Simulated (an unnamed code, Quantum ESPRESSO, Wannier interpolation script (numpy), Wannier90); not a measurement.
# Ni: intrinsic Hall effects, part 2 of 3

Aim: the intrinsic anomalous Hall and Nernst conductivities of Ni, and how far they are converged.

Quantum ESPRESSO and Wannier90; PBE, plane waves, spinors with spin–orbit coupling; Wannier interpolation.

So far. Step 2 (The state with spin–orbit coupling): The run ends ferromagnetic, in the typed pattern.

### 7. Check of the interpolation

Level of this step: PBE plane-wave DFT on spinors with spin-orbit coupling, PseudoDojo norm-conserving fully relativistic potentials; Wannier interpolation (Wannier90).

Before any sum the model is held against the path.

File w.win:

```
(the same file with)
geninterp = true
```

Launch:

```console
$ OMP_NUM_THREADS=1 postw90.x w > geninterp.out
```

The program printed:

```text
[excerpt: banners, tables of k-points and intermediate centres left out]
                                    SYSTEM
                                    ------
                              Lattice Vectors (Ang)
                    a_1     0.000000   1.761935   1.761935
                    a_2     1.761935   0.000000   1.761935
                    a_3     1.761935   1.761935   0.000000
                   Unit Cell Volume:      10.93955  (Ang^3)
                        Reciprocal-Space Vectors (Ang^-1)
                    b_1    -1.783035   1.783035   1.783035
                    b_2     1.783035  -1.783035   1.783035
                    b_3     1.783035   1.783035  -1.783035
 *----------------------------------------------------------------------------*
 |   Site       Fractional Coordinate          Cartesian Coordinate (Ang)     |
 +----------------------------------------------------------------------------+
 | ni   1   0.00000   0.00000   0.00000   |    0.00000   0.00000   0.00000    |
 *----------------------------------------------------------------------------*
 *-------------------------------- POSTW90 -----------------------------------*
 |  Number of Wannier Functions               :                18             |
 |  Number of electrons per state             :                 1             |
 |  Scissor shift applied to conduction bands :             0.000             |
 |  Number of valence bands                   :       not defined             |
 |  Fermi energy (eV)                         :             0.000             |
 |  Output verbosity (1=low, 5=high)          :                 1             |
 |  Timing Level (1=low, 5=high)              :                 1             |
 |  Optimisation (0=memory, 3=speed)          :                 3             |
[... cut ...]
 |  Global interpolation k-points defined     :                 F             |
 *----------------------------------------------------------------------------*
 *----------------------------------------------------------------------------*
 *------------------------Generic Band Interpolation--------------------------*
 |  Compute Properties at given k-points      :                 T             |
 |  Calculate band gradients                  :                 F             |
 |  Write data into a single file             :                 T             |
 *----------------------------------------------------------------------------*
 *---------------------------------- K-MESH ----------------------------------*
 +----------------------------------------------------------------------------+
 |                    Distance to Nearest-Neighbour Shells                    |
 |                    ------------------------------------                    |
 |          Shell             Distance (Ang^-1)          Multiplicity         |
 |          -----             -----------------          ------------         |
 +----------------------------------------------------------------------------+
 | The b-vectors are chosen automatically                                     |
 | The following shells are used:                       1                     |
 +----------------------------------------------------------------------------+
 |                        Shell   # Nearest-Neighbours                        |
 |                        -----   --------------------                        |
 |                          1               8                                 |
 +----------------------------------------------------------------------------+
 | Completeness relation is fully satisfied [Eq. (B1), PRB 56, 12847 (1997)]  |
 +----------------------------------------------------------------------------+
 |                  b_k Vectors (Ang^-1) and Weights (Ang^2)                  |
 |                  ----------------------------------------                  |
 |            No.         b_k(x)      b_k(y)      b_k(z)        w_b           |
 |            ---        --------------------------------     --------        |
 +----------------------------------------------------------------------------+
 |                           b_k Directions (Ang^-1)                          |
 |                           -----------------------                          |
 |            No.           x           y           z                         |
 |            ---        --------------------------------                     |
 +----------------------------------------------------------------------------+
 Reading restart information from file w.chk :
 written on   at 19:28:25 ... done
 *---------------------------------------------------------------------------*
 |                      Generic Band Interpolation routines                  |
 *---------------------------------------------------------------------------*
 |                                All done.                                  |
 *---------------------------------------------------------------------------*
 All done: postw90 exiting
```

Wannier model against the run's bands. Electronic bands along the path, in eV, zero at the Fermi level; # counts the bands kept:

| point | #7 | #8 | #9 | #10 | #11 | #12 |
| --- | --- | --- | --- | --- | --- | --- |
| Γ | -1.69 | -1.63 | -1.34 | -1.34 | -0.64 | -0.64 |
| X | -0.59 | 0.09 | 0.38 | 0.44 | 2.06 | 2.13 |
| U | -1.21 | -0.88 | -0.48 | 0.14 | 5.77 | 6.00 |
| K | -1.21 | -0.88 | -0.48 | 0.14 | 5.77 | 6.00 |
| Γ | -1.69 | -1.63 | -1.34 | -1.34 | -0.64 | -0.64 |
| L | -0.78 | -0.68 | -0.35 | -0.27 | 0.14 | 0.22 |

The same for DFT:

| point | #7 | #8 | #9 | #10 | #11 | #12 |
| --- | --- | --- | --- | --- | --- | --- |
| Γ | -1.69 | -1.63 | -1.34 | -1.34 | -0.64 | -0.64 |
| X | -0.59 | 0.09 | 0.38 | 0.45 | 2.27 | 2.33 |
| U | -1.21 | -0.88 | -0.49 | 0.14 | 5.57 | 5.81 |
| K | -1.21 | -0.88 | -0.49 | 0.14 | 5.57 | 5.81 |
| Γ | -1.69 | -1.63 | -1.34 | -1.34 | -0.64 | -0.64 |
| L | -0.79 | -0.69 | -0.47 | -0.39 | 0.13 | 0.22 |

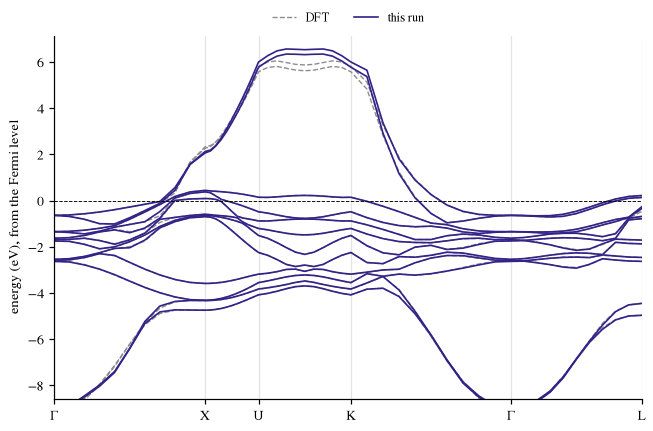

Electronic bands along the path; dashed: DFT.

Numbers from this step:

* miss along the path near the Fermi energy, r.m.s.: 0.0179 eV
* miss along the path near the Fermi energy, largest: 0.1822 eV

### 8. Hall conductivity by postw90

postw90 sums the same curvature point by point at zero temperature, here on a coarse mesh as a check of size and sign.

File w.win:

```
(the same file with)
berry = true
berry_task = ahc
berry_kmesh = 35 35 35
berry_curv_adpt_kmesh = 3
berry_curv_adpt_kmesh_thresh = 200
fermi_energy_min = 17.5048
fermi_energy_max = 19.5048
fermi_energy_step = 0.1
```

Launch:

```console
$ OMP_NUM_THREADS=1 mpirun -n 4 postw90.x w > ahc.out
```

The program printed:

```text
[excerpt: banners, tables of k-points and intermediate centres left out]
                                    SYSTEM
                                    ------
                              Lattice Vectors (Ang)
                    a_1     0.000000   1.761935   1.761935
                    a_2     1.761935   0.000000   1.761935
                    a_3     1.761935   1.761935   0.000000
                   Unit Cell Volume:      10.93955  (Ang^3)
                        Reciprocal-Space Vectors (Ang^-1)
                    b_1    -1.783035   1.783035   1.783035
                    b_2     1.783035  -1.783035   1.783035
                    b_3     1.783035   1.783035  -1.783035
 *----------------------------------------------------------------------------*
 |   Site       Fractional Coordinate          Cartesian Coordinate (Ang)     |
 +----------------------------------------------------------------------------+
 | ni   1   0.00000   0.00000   0.00000   |    0.00000   0.00000   0.00000    |
 *----------------------------------------------------------------------------*
 *-------------------------------- POSTW90 -----------------------------------*
 |  Number of Wannier Functions               :                18             |
 |  Number of electrons per state             :                 1             |
 |  Scissor shift applied to conduction bands :             0.000             |
 |  Number of valence bands                   :       not defined             |
 |  Fermi energy     :      21 steps from   17.505 to   19.505 eV             |
 |  Output verbosity (1=low, 5=high)          :                 1             |
 |  Timing Level (1=low, 5=high)              :                 1             |
 |  Optimisation (0=memory, 3=speed)          :                 3             |
[... cut ...]
 ==========   710.0018   710.0018   710.0018
 Fermi energy (ev):   18.5048
  Points triggering refinement:   66( 0.15%)
 AHC (S/cm)       x          y          z
 ==========   622.1890   622.1890   622.1890
 Fermi energy (ev):   18.6048
  Points triggering refinement:   42( 0.10%)
 AHC (S/cm)       x          y          z
 ==========   845.8609   845.8609   845.8609
 Fermi energy (ev):   18.7048
  Points triggering refinement:    6( 0.01%)
 AHC (S/cm)       x          y          z
 ==========   677.6122   677.6122   677.6122
 Fermi energy (ev):   18.8048
  Points triggering refinement:    0( 0.00%)
 AHC (S/cm)       x          y          z
 ==========   569.3236   569.3236   569.3236
 Fermi energy (ev):   18.9048
  Points triggering refinement:    0( 0.00%)
 AHC (S/cm)       x          y          z
 ==========   295.1224   295.1224   295.1224
 Fermi energy (ev):   19.0048
  Points triggering refinement:    0( 0.00%)
 AHC (S/cm)       x          y          z
 ==========   152.3639   152.3639   152.3639
 Fermi energy (ev):   19.1048
  Points triggering refinement:    0( 0.00%)
 AHC (S/cm)       x          y          z
 ==========   120.4459   120.4459   120.4459
 Fermi energy (ev):   19.2048
  Points triggering refinement:    0( 0.00%)
 AHC (S/cm)       x          y          z
 ==========   102.8850   102.8850   102.8850
 Fermi energy (ev):   19.3048
  Points triggering refinement:    0( 0.00%)
 AHC (S/cm)       x          y          z
 ==========    80.3942    80.3942    80.3942
 Fermi energy (ev):   19.4048
  Points triggering refinement:    0( 0.00%)
 AHC (S/cm)       x          y          z
 ==========    66.1958    66.1958    66.1958
 Fermi energy (ev):   19.5048
  Points triggering refinement:    0( 0.00%)
 AHC (S/cm)       x          y          z
 ==========    58.7369    58.7369    58.7369
 All done: postw90 exiting
```

T = 0 K, mesh [35, 35, 35]. Anomalous Hall conductivity, yz = zx = xy against shift of the Fermi energy, zero at the Fermi energy typed for the model:

| shift of the Fermi energy (eV) | anomalous Hall conductivity, yz = zx = xy (S/cm) |
| --- | --- |
| -1.000 | -874 |
| -0.900 | -1089 |
| -0.800 | -929 |
| -0.700 | -1324 |
| -0.600 | -537 |
| -0.500 | -228 |
| -0.400 | -115 |
| -0.300 | 6 |
| -0.200 | 230 |
| -0.100 | 710 |
| 0.000 | 622 |
| 0.100 | 846 |
| 0.200 | 678 |
| 0.300 | 569 |
| 0.400 | 295 |
| 0.500 | 152 |
| 0.600 | 120 |
| 0.700 | 103 |
| 0.800 | 80.4 |
| 0.900 | 66.2 |
| 1.000 | 58.7 |

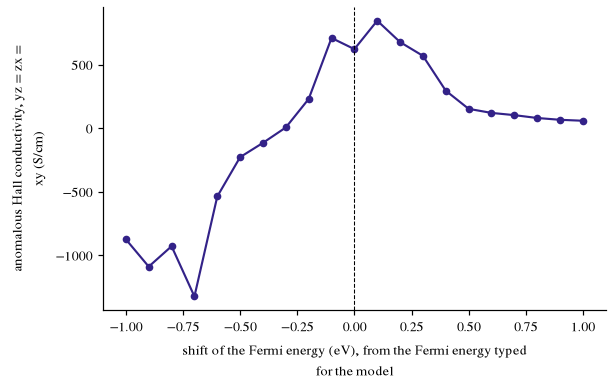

Anomalous Hall conductivity, yz = zx = xy against shift of the Fermi energy.

The scan is centred on the Fermi energy typed for the model. At zero temperature and on this coarse mesh it is a rough check: at zero shift it gives (622, 622, 622) S/cm, and the dense sum at 300 K, made further on, gives (1220, 1220, 1220) at a Fermi energy moved by +15 meV. The two lie far apart, so the check confirms nothing.

### 9. Orbital magnetisation by postw90

The orbital magnetisation comes from the same model with one more set of matrix elements.

File w.win:

```
(the same file with)
berry = true
berry_task = morb
berry_kmesh = 42 42 42
fermi_energy = 18.5048
```

Launch:

```console
$ OMP_NUM_THREADS=1 mpirun -n 4 postw90.x w > morb.out
```

The program printed:

```text
[excerpt: banners, tables of k-points and intermediate centres left out]
                                    SYSTEM
                                    ------
                              Lattice Vectors (Ang)
                    a_1     0.000000   1.761935   1.761935
                    a_2     1.761935   0.000000   1.761935
                    a_3     1.761935   1.761935   0.000000
                   Unit Cell Volume:      10.93955  (Ang^3)
                        Reciprocal-Space Vectors (Ang^-1)
                    b_1    -1.783035   1.783035   1.783035
                    b_2     1.783035  -1.783035   1.783035
                    b_3     1.783035   1.783035  -1.783035
 *----------------------------------------------------------------------------*
 |   Site       Fractional Coordinate          Cartesian Coordinate (Ang)     |
 +----------------------------------------------------------------------------+
 | ni   1   0.00000   0.00000   0.00000   |    0.00000   0.00000   0.00000    |
 *----------------------------------------------------------------------------*
 *-------------------------------- POSTW90 -----------------------------------*
 |  Number of Wannier Functions               :                18             |
 |  Number of electrons per state             :                 1             |
 |  Scissor shift applied to conduction bands :             0.000             |
 |  Number of valence bands                   :       not defined             |
 |  Fermi energy (eV)                         :            18.505             |
 |  Output verbosity (1=low, 5=high)          :                 1             |
 |  Timing Level (1=low, 5=high)              :                 1             |
 |  Optimisation (0=memory, 3=speed)          :                 3             |
[... cut ...]
 |  Upper eigenvalue for optical responses    :            22.167             |
 |  Using global smearing parameters                                          |
 |  Grid size                                 :    42 x  42 x  42             |
 |  Adaptive refinement                       :              none             |
 *----------------------------------------------------------------------------*
 *---------------------------------- K-MESH ----------------------------------*
 +----------------------------------------------------------------------------+
 |                    Distance to Nearest-Neighbour Shells                    |
 |                    ------------------------------------                    |
 |          Shell             Distance (Ang^-1)          Multiplicity         |
 |          -----             -----------------          ------------         |
 +----------------------------------------------------------------------------+
 | The b-vectors are chosen automatically                                     |
 | The following shells are used:                       1                     |
 +----------------------------------------------------------------------------+
 |                        Shell   # Nearest-Neighbours                        |
 |                        -----   --------------------                        |
 |                          1               8                                 |
 +----------------------------------------------------------------------------+
 | Completeness relation is fully satisfied [Eq. (B1), PRB 56, 12847 (1997)]  |
 +----------------------------------------------------------------------------+
 |                  b_k Vectors (Ang^-1) and Weights (Ang^2)                  |
 |                  ----------------------------------------                  |
 |            No.         b_k(x)      b_k(y)      b_k(z)        w_b           |
 |            ---        --------------------------------     --------        |
 +----------------------------------------------------------------------------+
 |                           b_k Directions (Ang^-1)                          |
 |                           -----------------------                          |
 |            No.           x           y           z                         |
 |            ---        --------------------------------                     |
 +----------------------------------------------------------------------------+
 Reading restart information from file w.chk :
 written on   at 19:28:25 ... done
 Reading overlaps from w.mmn in get_AA_R
 Reading overlaps from w.mmn in get_BB_R
 Reading uHu overlaps from w.uHu in get_CC_R
 Properties calculated in module  b e r r y
   * Orbital magnetization
 Interpolation grid: 42 42 42
 Fermi energy (ev) =   18.504800
 M_orb (bohr magn/cell)        x          y          z
 ======================     -0.0313948741    -0.0313948743    -0.0313948739
 All done: postw90 exiting
```

M_orb = (-0.0314, -0.0314, -0.0314) μB a cell, in postw90's sign (it counts the electron's negative charge, so orbital angular momentum parallel to the spin gives a negative number along the spin axis). The atom-centred orbital moment of the model is 0.057 μB; the modern theory also counts itinerant currents.

(Part 2 of 3 ends here.)

[Logs and program files are shortened in this print: banners, set-up blocks, solver, clock and traceback lines can be left out without a mark of their own.]

[Logs are printed without paths, hosts, clocks, repeated set-up lines and the standing remarks that a program may print on its own settings, such as how far it seeks lower states.]

[Hosts, paths, dates, database ids (printed as entryN), source tags and the programs' standing remarks are cut or masked in the printed files.]

[Where a cell is said to come from a database of computed structures, the database is the Materials Project.]

[Lattice constants of own cells that a recipe calls measured were typed without a cited source.]

[This study's Quantum ESPRESSO runs used version 7.5.]
